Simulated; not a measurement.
# Structure of Sn₂ClF₃

Sn₂ClF₃ in the cubic space group P2₁3, with a = 7.740 Å. The picture shows the structure after relaxing cell and atoms with PBEsol.

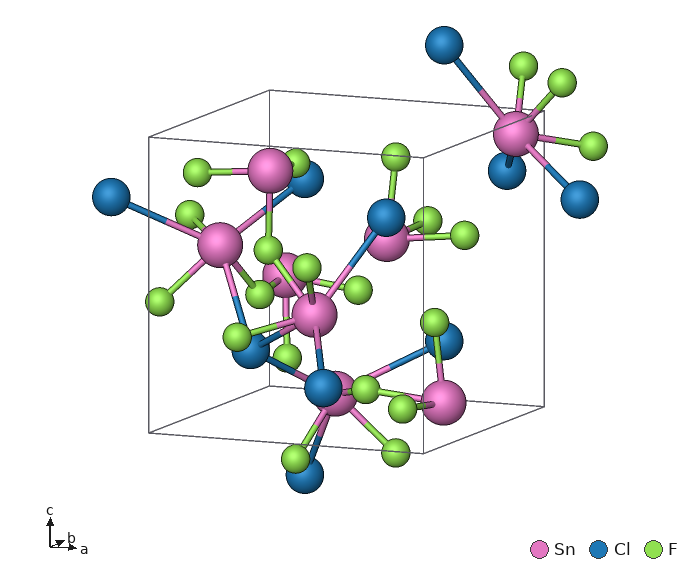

The frame is the conventional cell. Atoms beyond the cell are drawn where they complete the neighbours of those inside.

Of the 8 Sn atoms in the cell, 4 have three F neighbours, 2.14 Å away. The other 4 have three F and three Cl neighbours, three at 2.18 Å and three at 3.12 Å. Each Cl is bound to three Sn. Each F is bound to two Sn. Taken together, the bonds run through the whole crystal in three dimensions.

With 4 formula units in a cell of 463.7 Å³ the density is 4.73 g/cm³. The run says nothing on whether this crystal structure is the stable one.

Cost of the run (cell relaxation, PBEsol, Sn2ClF3, 24 atoms, k-mesh 4×4×4, cutoff 420 eV): 2.4 min of wall time on 4 threads of Arm Neoverse V1, shared host.
